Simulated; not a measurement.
# Second-order optical response of MoS2

How strongly does MoS2 double the frequency of light?

Program: an electronic-structure code. Level of theory: DFT, PBE, plane-wave PAW, default files, scalar-relativistic, independent-particle optical response without local fields. Results are calculated unless marked as measured.

### Step 1. Starting point

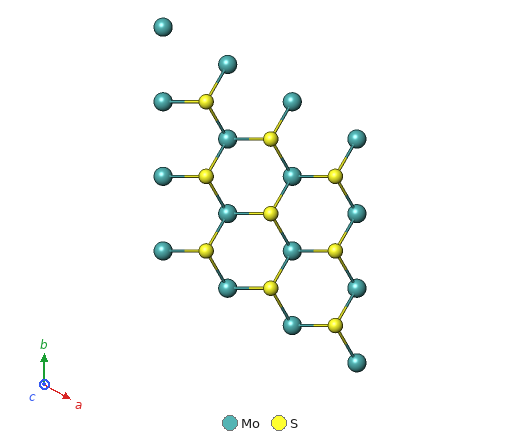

Start, viewed from above; molybdenum teal, sulfur yellow. 3×3×1 cells are drawn. Bonds to atoms that aren't drawn are left out. Some periodic images of atoms are drawn too.

The cell holds 3 atoms: 1 Mo and 2 S. Cell: a = 3.169 Å, b = 3.169 Å, c = 30.061 Å, α = 90.0°, β = 90.0°, γ = 120.0°. It derives from MoS2. One layer cut from layered MoS2. Vacuum lies along c. The height across the vacuum is the one that the program set for its solve, not the one typed.

### Step 2. Relaxation

Spectra hang on bond lengths, so the cell is first brought to its minimum.

This step: DFT, PBE, plane-wave PAW, default files, scalar-relativistic, relaxation.

Contents of input.yaml:

```yaml
crystal:
  lattice:
    - [3.169, 0.0, 0.0]
    - [-1.5845, 2.7444345, 0.0]
    - [0.0, 0.0, 19.130296]
  atoms:
    - { symbol: Mo, position: [0.0, 0.0, 0.5] }
    - { symbol: S, position: [0.66666667, 0.33333333, 0.41818485] }
    - { symbol: S, position: [0.66666667, 0.33333333, 0.58181515] }
  periodic: [true, true, false]
kpoints:
  mp_grid: { grid: [8, 8, 1] }
scf:
  occupations: { method: fermi_dirac, width: 0.05 }
hamiltonian:
  xc: pbe
  pseudopotentials: { kind: paw }
output:
  forces: true
  stress: true
relax:
  f_tol: 0.02
  max_steps: 50
  cell: {}
```

The run is started by

```
dft run input.yaml --threads 4 --pin off --max-ram 8192MiB --backend cpu --events-out ev --progress --plain --runs-dir out
```

Numbers of over 12 decimals in the logs are rounded to 6 here.

Log:

```text
[...]
F+E_penalty+E_count = -6762.81580359 eV   max|allowed force component| = 1.869e-4 eV/Å   (the final SCF, on the basis selected at the relaxed cell)
  cell:  # Å, volume = 264.0346 Å³
    - [3.184684, 0, 0.0]
    - [-1.592342, 2.758017, 0.0]
    - [0.0, 0.0, 30.060592]
  atoms:
    - { symbol: Mo, position: [-2.467162295326583e-17, -4.934324549294136e-17, 0.318196] }
    - { symbol: S, position: [0.666667, 0.333333, 0.266210] }
    - { symbol: S, position: [0.666667, 0.333333, 0.370181] }
[key lines of the parts left out:]
SCF converged after 6 iterations
Free energy (F): -6762.815804 eV
Fermi energy:    -5.056693 eV
P = ½ c Tr σ = -0.0013 N/m
```

The job ended after 3.3 s (4 threads of AMD EPYC 9R45, shared host; peak memory 0.55 GiB; 9.6 s of CPU time).

With the open boundary the program solves in a cell lengthened to 30.1 Å along the normal; volumes below are of that cell.

Step by step:

| step | energy less that of the first step (eV) | largest force component (eV/Å) | volume (Å³) |
| --- | --- | --- | --- |
| 1 | 0.0000 | 0.0521 | 261.44 |
| 2 | -0.0020 | 0.0493 | 264.80 |
| 3 | -0.0023 | 0.0263 | 264.04 |
| 4 | -0.0023 | 0.0002 | 264.03 |
| 5* | -0.0023 | 0.0002 | 264.03 |

Relaxation steps marked * repeat the geometry before them on a plane-wave basis chosen anew for their cell, so energy and pressure can jump there.

The run keeps the 12 symmetry operations that it works with, so distortions that break them were not tested.

| cell as run | before | after | change |
| --- | --- | --- | --- |
| a (Å) | 3.169 | 3.185 | +0.5 % |
| b (Å) | 3.169 | 3.185 | +0.5 % |

The relaxed structure:

```xyz
3
Lattice="3.1847 0.0000 0.0000 -1.5923 2.7580 0.0000 0.0000 0.0000 30.0606" Properties=species:S:1:pos:R:3
Mo    0.0000    0.0000    9.5651
S     1.5923    0.9193    8.0024
S     1.5923    0.9193   11.1279
```

The relaxation ends with a largest force component of 1.9e-4 eV/Å.

### Step 3. Ground state and bands

The self-consistent density comes first; it also tells whether there is a gap, which decides the occupations and the need for a Drude term.

This step: DFT, PBE, plane-wave PAW, default files, scalar-relativistic, ground state.

Contents of input.yaml:

```yaml
crystal:
  lattice:
    - [3.1846837875, 0.0, 0.0]
    - [-1.5923418937, 2.758017063, 0.0]
    - [0.0, 0.0, 18.13]
  atoms:
    - { symbol: Mo, position: [0.0, 0.0, 0.5] }
    - { symbol: S, position: [0.6666666667, 0.3333333333, 0.4138053081] }
    - { symbol: S, position: [0.6666666667, 0.3333333333, 0.5861946919] }
kpoints:
  mp_grid: { grid: [8, 8, 1] }
  band_path:
    path:
      - [0.0, 0.0, 0.0]
      - [0.5, 0.0, 0.0]
      - [0.33333333, 0.33333333, 0.0]
      - [0.0, 0.0, 0.0]
    npoints: 20
scf:
  occupations: { method: fermi_dirac, width: 0.05 }
  n_extra_bands: 7
hamiltonian:
  xc: pbe
  pseudopotentials: { kind: paw }
output:
  forces: true
  stress: true
  populations: true
  write_bands: true
  write_density: true
  write_potential: true
  elf: true
  volumetric_format: npy
```

Log:

```text
[...]
Crystal: 3 atoms, lattice volume = 159.243 Å³
Basis set: ecut = 420 eV, 3121 PW (Γ), exchange–correlation on 48×48×250 points (8 copies of the dense FFT grid, shifted against one another)
Bands: 20, of which v1, the nominal top of the filled ones, is band 13 counted from 1 (12 counted from 0)
[...]
k-points: 10 of 64 (time reversal used)
[...]
SCF 1 converged in 9 iterations: F = -6762.815804 eV  dr2 = 1.89e-11
[...]
SCF converged after 9 iterations
[...]
Free energy (F): -6762.815804 eV
[...]
Fermi energy:    0.386936 eV
[...]
```

Elapsed: 1.2 s, on 4 threads; peak memory 0.48 GiB; 4.1 s of CPU time.

Read-outs, printed or worked out from the files:

- free energy: -6762.8158 eV
- Fermi energy: 0.3869 eV
- gap by band count: 1.835 eV
- electrons: 26
- symmetry operations: 12
- gap on the path: 1.656 eV
- least direct gap on the path: 1.675 eV

There is a gap, 1.66 eV on the path.

### Step 4. Spectrum

With the density converged, the vertical transitions are summed over the zone.

This step: DFT, PBE, plane-wave PAW, default files, scalar-relativistic, independent-particle optical response without local fields.

input.yaml, the sections that differ from step 3:

```yaml
kpoints:
  mp_grid: { grid: [8, 8, 1] }
scf:
  occupations: { method: fixed }
output:
  optics:
    e_range: [0, 15]
    de: 0.05
    sigma: 0.2
    nscf_kmesh: { grid: [21, 21, 1] }
    bands: { spectra_wanted_up_to: 15 }
# crystal, hamiltonian: as in step 3
```

Log:

```text
[...]
Crystal: 3 atoms, lattice volume = 159.243 Å³
Basis set: ecut = 420 eV, 3121 PW (Γ)
Bands: 17, of which v1, the nominal top of the filled ones, is band 13 counted from 1 (12 counted from 0)
Symmetry: 12 space group operations
[...]
k-points: 10 of 64 (time reversal used)
[...]
SCF iter   1: F=—  HF=-6762.808039 eV  |F-HF|=—  |Δ(HF+E_count)|=         —  Δρ=3.15e-3  dr2=4.88e-3  ethr=1.77e-3  ⟨swp⟩=6.1  Hψ=906  notcnv=0  defer=15
[...]
SCF iter   9: F=-6762.815968 eV  HF=-6762.815968 eV  |F-HF|=9.09e-12  |Δ(HF+E_count)|=   2.09e-9  Δρ=7.59e-8  dr2=5.49e-12  ethr=1.00e-12  ⟨swp⟩=5.5  Hψ=979  notcnv=0
SCF 1 converged in 9 iterations: F = -6762.815968 eV  dr2 = 5.49e-12
[...]
NSCF: frozen V_eff on 48 k-points
[...]
output.optics: what the bands over the 49 summed would add to eps1, eps2 and the energy-loss function is held between a lower and an upper bound (8 Lanczos steps). eps1, eps2 and their loss function (loss_summed_bands) are given on every row as the summed bands alone make them. Along an axis, on a row where the two bounds hold the loss function to about 1 % of the greater of itself and 0.5 % of |1/eps|, its cell (loss_completed) is given, with the completed eps1 and eps2 that it is formed of (a cell that is left empty reads nan in the table and null in the record). The two bounds hold it so along every axis on all 301 rows up to 15.000 eV. [rest of the remark cut]
SCF converged after 9 iterations
Free energy (F): -6762.815968 eV
[...]
Internal energy: -6762.815968 eV  (E = F + TS)
E sigma→0 (E₀):  -6762.815968 eV
Fermi energy:    -0.497237 eV
[...]
--- Band table (eV; the first three rows and the last of 10) ---
  k-point 0: bands = [... 9 lower, -2.2624, -2.0016, -2.0016, -0.4972, 2.2565, 2.2565, 2.5042, 2.5042]
  k-point 1: bands = [... 9 lower, -2.8707, -2.3395, -1.5669, -0.6354, 1.9944, 2.0538, 2.2646, 2.6256]
  k-point 2: bands = [... 9 lower, -2.9761, -2.2842, -1.8136, -1.2126, 1.6723, 1.8534, 2.3939, 3.2694]
  k-point 9: bands = [... 9 lower, -3.7092, -3.4745, -2.5122, -0.6452, 1.3377, 2.6605, 2.8580, 4.2156]
```

Elapsed: 9.4 s, on 4 threads; peak memory 0.92 GiB; 35 s of CPU time.

The column dr2 measures how far the density is from self-consistency, as an energy; F and HF (Harris–Foulkes) agree once it is small.

Read-outs, printed or worked out from the files:

```
static polarisability along x                         : 7.346 Å
onset (0.5 % absorbance, or the direct gap if higher) : 1.675 eV
strongest absorbance peak                             : 2.831 eV
peak absorbance                                       : 25.59 %
least direct gap on the mesh                          : 1.675 eV
bands summed                                          : 49
spectra valid up to                                   : 20.20 eV
program's estimate of the k-sum error in Im epsilon   : 0.62 %
electrons in the f-sum                                : 19.78
```

The absorbance of the free sheet, E ∥ x or y has structure finer than the step of the table below, so its rows give means over 1 eV, whole bins alone (the curve runs from 0 to 15 eV). Peaks (eV: height): 2.9: 25.5, 4.3: 17.6, 10.8: 17.6.

Absorbance of the free sheet, E ∥ x or y against photon energy; means over each step:

| photon energy (eV) | absorbance of the free sheet, E ∥ x or y (%) |
| --- | --- |
| 1 | 0.0331 |
| 2 | 4.68 |
| 3 | 18.3 |
| 4 | 15.9 |
| 5 | 14.7 |
| 6 | 13.9 |
| 7 | 9.03 |
| 8 | 5.75 |
| 9 | 7.54 |
| 10 | 12.4 |
| 11 | 15.7 |
| 12 | 12.2 |
| 13 | 10.2 |
| 14 | 8.87 |

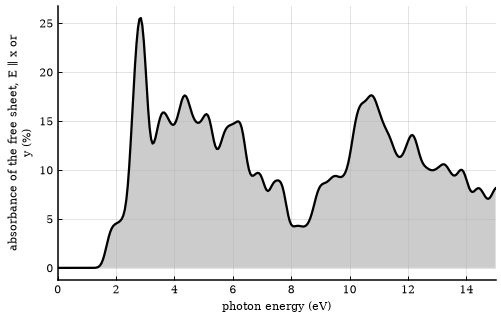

Absorbance of the free sheet, E ∥ x or y, plotted against photon energy.

### Step 5. Second-order susceptibility

Perturbation theory gives the static χ(2) as a third derivative of the energy, with local fields and without empty bands; it vanishes with a centre of inversion.

This step: DFT, PBE, plane-wave PAW, default files, scalar-relativistic, static second-order response by perturbation theory.

input.yaml, the sections that differ from step 4:

```yaml
crystal:
  lattice:
    - [3.1846837875, 0.0, 0.0]
    - [-1.5923418937, 2.758017063, 0.0]
    - [0.0, 0.0, 18.13]
  atoms:
    - { symbol: Mo, position: [0.0, 0.0, 0.5] }
    - { symbol: S, position: [0.6666666667, 0.3333333333, 0.4138053081] }
    - { symbol: S, position: [0.6666666667, 0.3333333333, 0.5861946919] }
  periodic: [true, true, false]
dielectric:
  raman: true
# kpoints, scf, hamiltonian: as in step 4
# output: removed
```

Log:

```text
[...]
Crystal: 3 atoms, lattice volume = 263.949 Å³
Basis set: ecut = 420 eV, 5237 PW (Γ), exchange–correlation on 48×48×432 points (8 copies of the dense FFT grid, shifted against one another)
Bands: 17, of which v1, the nominal top of the filled ones, is band 13 counted from 1 (12 counted from 0)
[...]
k-points: 21 of 64 (irreducible under 2 space group operations, time reversal used)
[...]
SCF 1 converged in 10 iterations: F = -6762.815802 eV  dr2 = 2.57e-12
[...]
DFPT response loops at Γ: preconditioner auto → none (the input reference at scf.mixing.eps_inf says where Resta's filter doesn't serve); β = 0.50; Broyden in place of MSR1
[...]
Bands: 14, of which v1, the nominal top of the filled ones, is band 13 counted from 1 (12 counted from 0)
k-points: 171
[...]
SCF 1 converged in 6 iterations: F = -6762.809701 eV  dr2 = 1.84e-11
[...]
SCF converged after 10 iterations
Free energy (F): -6762.815802 eV
[...]
Fermi energy:    -5.940911 eV
[...]
ε∞ (high-frequency dielectric tensor):
[...]
α∞ (the layer's polarisability for a field applied outside it; Å, Gaussian; ε∞ is over the cell's 30.051 Å):
[...]
solved inside a basis spanned on kpoints, on 18×18×2 k-points transformed towards the longest dipole: ε∞ is read to err by 1.3e-2, Z* by 1.5e-2 e (field_mesh: kpoints solves on kpoints); Z* is corrected for what the basis lacks
[...]
```

Elapsed: 2.6 min, on 4 threads; peak memory 2.5 GiB; 9.8 min of CPU time.

This step gave:

```
largest chi(2) component at low energy : 10.79 nm pm/V
```

Static second-order susceptibility; symmetry ties some of these components together, cell value times cell height. Chi2, by row:

| component | χ(2) (nm·pm/V) |
| --- | --- |
| xxy | 10.79 |
| yyy | -10.79 |

### Step 6. Outcome

```
gap on the path                                                      : 1.66 eV
least direct gap on the path                                         : 1.68 eV
static polarisability along x                                        : 7.35 Å
onset (0.5 % absorbance, or the direct gap if higher)                : 1.68 eV
strongest absorbance peak                                            : 2.83 eV
peak absorbance                                                      : 25.6 %
largest chi(2) component at low energy (second-order susceptibility) : 10.8 nm pm/V
```

In words: The largest component at low energy is 10.8 nm pm/V. In the base spectrum excitons and phonon-assisted transitions are missing, and so are local fields; PBE gaps are as a rule too small, which pulls the onset down and the polarisability up. In the base run ε includes the program's bounded estimate of what the bands above those summed add. In the base run the cell is 18.1 Å high, and the in-plane polarisability is (ε − 1) times that height over 4π; a run in another cell uses its own height.

[Logs are printed without paths, hosts, clocks, repeated set-up lines and the standing remarks that a program may print on its own settings, such as how far it seeks lower states.]

[Hosts, paths, dates, database ids (printed as entryN), source tags and the programs' standing remarks are cut or masked in the printed files.]
